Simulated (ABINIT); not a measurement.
# Electron bands of RbH

RbH (space group Fm3̄m, No. 225); a = 6.037 Å. These bands were calculated in ABINIT with the LDA functional (a plane-wave cutoff of 844 eV). Dots are the computed points. Zero is the top of the valence band.

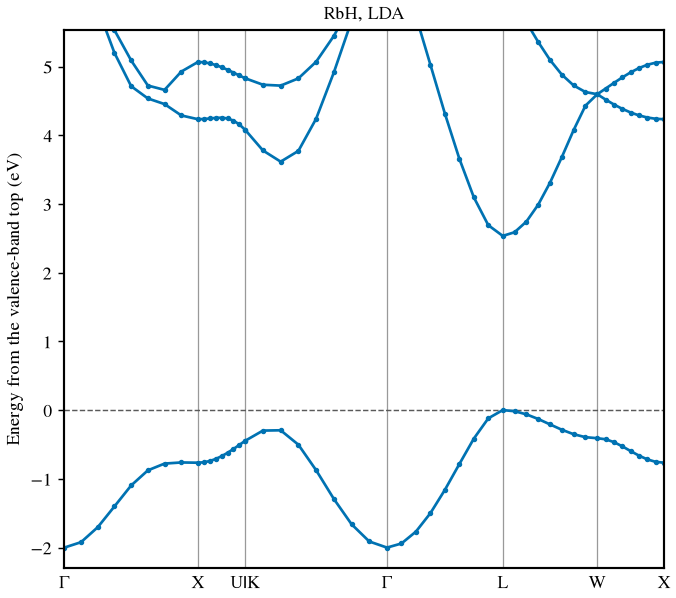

Both band edges lie at L on this path. The gap is 2.54 eV and direct on this path, to within 0.01 eV. The uppermost valence band stands alone and spans 2.0 eV. LDA as a rule gives too small a gap, so the measured one is probably larger.

Wall times in the study that this comes from, which may hold more runs than are used here (ABINIT, LDA, RbH, 2 atoms, cutoff 31 Ha), all on 4 MPI ranks of Intel Xeon 6975P-C (Granite Rapids), shared host:

| run | k-mesh | wall time |
| --- | --- | --- |
| SCF | 6×6×6 | 4.3 s |
| bands | – | 6.9 s |

Each time is that of one step. Some steps read the files of earlier runs, which need not all be listed here.
